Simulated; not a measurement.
# Phonons of NaWO3 (Pm-3m) against volume, part 2 of 2

Does NaWO3 (Pm-3m) expand much on heating, by its phonons?

DFT PBEsol, scalar-relativistic, plane waves, PAW; PAW set soft_1.

So far, highest frequency on the path or at a solved wavevector (cm⁻¹): step 2 (response at finite wavevector) 894; step 4 (phonons at the other volume, volume ratio 0.97) 949.

The database entry behind the starting cell is an old determination (1949), so it need not match the best structure at ambient conditions.

### 5. Relaxing at another volume, volume ratio 1.03

The volume is scaled by 1.03 and held; symmetry leaves nothing to relax, so this is a single point. The modes can then be followed against volume.

The input, input.yaml:

```yaml
crystal:
  lattice:
    - [3.9138222463, 3.9138222463, 0.0]
    - [3.9138222463, 0.0, 3.9138222463]
    - [3.9138222463, 0.0, -3.9138222463]
  atoms:
    - { symbol: Na, position: [0.0, 0.0, 0.0] }
    - { symbol: Na, position: [0.0, 0.5, 0.5] }
    - { symbol: W, position: [0.5, 0.25, 0.75] }
    - { symbol: W, position: [0.5, 0.75, 0.25] }
    - { symbol: O, position: [0.5, 0.0, 0.0] }
    - { symbol: O, position: [0.5, 0.5, 0.5] }
    - { symbol: O, position: [0.5, 0.0, 0.5] }
    - { symbol: O, position: [0.5, 0.5, 0.0] }
    - { symbol: O, position: [0.0, 0.5, 0.0] }
    - { symbol: O, position: [0.0, 0.0, 0.5] }
kpoints:
  mp_grid: { grid: [12, 12, 12] }
hamiltonian:
  xc: pbesol
  pseudopotentials: { kind: paw, paw: { folder: soft_1 }, xc_functional: pbe }
scf:
  occupations: { method: methfessel_paxton, width: 0.2 }
output:
  forces: true
  stress: true
  eigenvalues: true
```

Run with:

```
dft run input.yaml --threads 4 --pin off --max-ram 10240MiB --backend cpu --events-out ev --progress --plain --runs-dir out
```

Numbers of over 12 decimals in the logs are rounded to 6 here.

The log of the run:

```text
[...]
Crystal: 10 atoms, lattice volume = 119.904 Å³
Basis set: ecut = 420 eV, 2397 PW (Γ), exchange–correlation on 80×80×80 points (8 copies of the dense FFT grid, shifted against one another)
Bands: 51, of which v1, the nominal top of the filled ones, is band 41 counted from 1 (40 counted from 0)
Symmetry: 96 space group operations
[...]
k-points: 72 of 1728
[...]
k-point 0: bands = [... 37 lower, 7.6922, 7.6922, 7.6922, 9.0374, 9.0374, 9.0374, 12.6662, 13.3807, ... 6 higher]
  k-point 1: bands = [... 37 lower, 7.6556, 7.6556, 7.6712, 9.1664, 9.1931, 9.1931, 12.7721, 13.2947, ... 6 higher]
  k-point 2: bands = [... 37 lower, 7.5495, 7.5495, 7.6089, 9.4801, 9.5738, 9.5738, 13.0514, 13.0763, ... 6 higher]
  k-point 71: bands = [... 37 lower, 6.0367, 7.1176, 7.1176, 10.7471, 10.7471, 12.0779, 12.0779, 12.5339, ... 6 higher]
[key lines of the parts left out:]
SCF converged after 9 iterations
Free energy (F): -26838.402698 eV
Fermi energy:    10.505848 eV
P = ⅓ Tr σ = -6.2284 GPa (-62.284 kbar)
```

Elapsed: 3.7 s, on 4 threads of Intel Xeon 6975P-C (Granite Rapids), shared host; peak memory 0.7 GiB; 14 s of CPU time.

This step gave:

```
pressure        : -6.228 GPa
volume per atom : 11.99 Å³
```

The run ends at a pressure of -6.23 GPa.

### 6. Phonons at the other volume, volume ratio 1.03

The phonons are repeated at this volume on the same k and q meshes.

Edit input.yaml of step 5 so:

```diff
@@ -24,4 +24,11 @@
 output:
-  forces: true
-  stress: true
   eigenvalues: true
+phonons:
+  method: dfpt
+  qmesh: [2, 2, 2]
+  temperatures: { t_max: 1000, t_step: 50 }
+  qpath:
+    path:
+      - [[0.0, 0.0, 0.0], [0.5, 0.0, 0.0], [1.0, 0.5, 0.5], [0.0, 0.0, 0.0], [1.0, 1.0, 0.0], [0.5, 0.0, 0.0]]
+      - [[1.0, 1.0, 0.0], [1.0, 0.5, 0.5]]
+    npoints: 10
```

The log of the run:

```text
[...]
Crystal: 10 atoms, lattice volume = 119.904 Å³
Basis set: ecut = 420 eV, 2397 PW (Γ), exchange–correlation on 80×80×80 points (8 copies of the dense FFT grid, shifted against one another)
Bands: 51, of which v1, the nominal top of the filled ones, is band 41 counted from 1 (40 counted from 0)
Symmetry: 96 space group operations
k-points: 72 of 1728
[...]
--- Phonons (arbitrary-q DFPT): 3 irreducible q on the 2×2×2 mesh ---
[...]
interpolated dispersion: 62 rows × 30 modes
[...]
zero-point energy: 0.594794 eV/cell   skipped modes (ω ≤ 0): 3   left out of the sums: 3.19e-5 of the cell's modes: C_V's classical limit lies that fraction below 3 k_B per atom; for a crystal, a wire or a layer, F and S can be off by more, and a phonons.interpolated_qmesh denser along its periods is the remedy for the sampling
[key lines of the parts left out:]
SCF converged after 12 iterations
Free energy (F): -26838.402698 eV
Fermi energy:    10.505846 eV
```

Elapsed: 21 min, on 4 threads; peak memory 7.5 GiB; 84 min of CPU time.

Numbers from this step:

```
sum-rule residual before enforcement                       : 1.19e-4 eV/Å²
lowest frequency on the path                               : 0 cm⁻¹
highest frequency on the path or at a solved wavevector    : 842.2 cm⁻¹
mean frequency                                             : 319.8 cm⁻¹
Debye temperature (second moment)                          : 706 K
logarithmic mean frequency                                 : 252.9 cm⁻¹
highest optical mode at the zone centre (no LO-TO term)    : 842.2 cm⁻¹
lowest optical zone-centre mode                            : 80.73 cm⁻¹
lowest mode on the q mesh (acoustic modes at Γ apart)      : 66.95 cm⁻¹
zero-point energy per atom                                 : 59.48 meV
heat capacity at 300 K                                     : 19.9 J/(mol atoms K)
vibrational entropy at 300 K                               : 23.06 J/(mol atoms K)
edges of the widest gap between branches, on path and mesh : 469.7, 566.3 cm⁻¹
```

Frequencies (cm⁻¹) solved at each irreducible wavevector; negative means imaginary. Frequencies by wavevector, by row:

```tsv
q in reciprocal lattice units	star	mode 1	mode 2	mode 3	mode 4	mode 28	mode 29	mode 30
0 0 0	1	0	0	0	80.7	708.5	708.5	842.2
0 0 -0.5	4	99.8	99.8	99.8	99.8	652.9	698	698
0 -0.5 -0.5	3	67	77.9	77.9	96.1	647.8	667.5	765.6
```

The highest optical mode at the zone centre (no LO-TO term) is 842.2 cm⁻¹, -52.1 cm⁻¹ against the base run.

### 7. Grüneisen parameters

The Grüneisen parameter of a mode is minus the logarithmic change of its frequency with volume, −d ln ω / d ln V; weighted by heat capacity it gives the expansion.

This step gave:

```
bulk modulus : 225.8 GPa
```

Phonon branches along the path, in cm⁻¹:

```tsv
point	branch 1	branch 2	branch 3	branch 4	branch 27	branch 28	branch 29	branch 30
Γ	-36	-36	-36	0	676	765	765	894
X	-59	77	77	106	652	708	726	820
M	-59	77	77	106	652	708	726	820
Γ	-36	-36	-36	0	676	765	765	894
R	-36	-36	-36	0	676	765	765	894
X	-59	77	77	106	652	708	726	820
jump to R	-36	-36	-36	0	676	765	765	894
M	-59	77	77	106	652	708	726	820
```

The same for volume x 0.97:

```tsv
point	branch 1	branch 2	branch 3	branch 4	branch 27	branch 28	branch 29	branch 30
Γ	-102	-102	-102	0	731	824	824	949
X	-112	75	75	107	709	770	786	876
M	-112	75	75	107	709	770	786	876
Γ	-102	-102	-102	0	731	824	824	949
R	-102	-102	-102	0	731	824	824	949
X	-112	75	75	107	709	770	786	876
R	-102	-102	-102	0	731	824	824	949
M	-112	75	75	107	709	770	786	876
```

The same for volume x 1.03:

```tsv
point	branch 1	branch 2	branch 3	branch 4	branch 27	branch 28	branch 29	branch 30
Γ	0	0	0	81	625	708	708	842
X	67	78	78	96	597	648	668	766
M	67	78	78	96	597	648	668	766
Γ	0	0	0	81	625	708	708	842
R	0	0	0	81	625	708	708	842
X	67	78	78	96	597	648	668	766
R	0	0	0	81	625	708	708	842
M	67	78	78	96	597	648	668	766
```

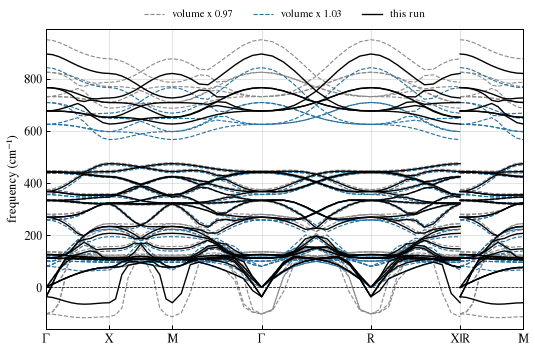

Phonon branches along the path; dashed: volume x 0.97 and volume x 1.03.

### 8. Outcome

```json
{
  "bulk modulus": "226 GPa"
}
```

What this shows: No expansion is given, because modes are imaginary at one volume or more. The highest optical mode at Γ goes from 949 to 842 cm⁻¹ as the cell grows, a Grüneisen parameter of 1.99. Branches are matched by rank, so values near crossings are rough. The runs keep the cell of 10 atoms of a magnetic order that was tried, a multiple of the chemical cell, so that Γ here also holds zone-boundary modes of the chemical cell. Magnetic starts were tried first and their moments did not last, so the runs shown are non-magnetic; if the real compound is magnetic, its cell and modes can differ much. With no gap, or one that is small against the smearing, the frequencies hang on the k mesh and the smearing, most of all near Kohn anomalies. Spin-orbit coupling is left out, which can matter for the heavy elements here. The PAW files were made for PBE and serve the other functionals too. A phonon run warned that its eigensolver left some bands unconverged in a pass.

[Logs are printed without paths, hosts, clocks, repeated set-up lines and the standing remarks that a program may print on its own settings, such as how far it seeks lower states.]

[Hosts, paths, dates, database ids (printed as entryN), source tags and the programs' standing remarks are cut or masked in the printed files.]
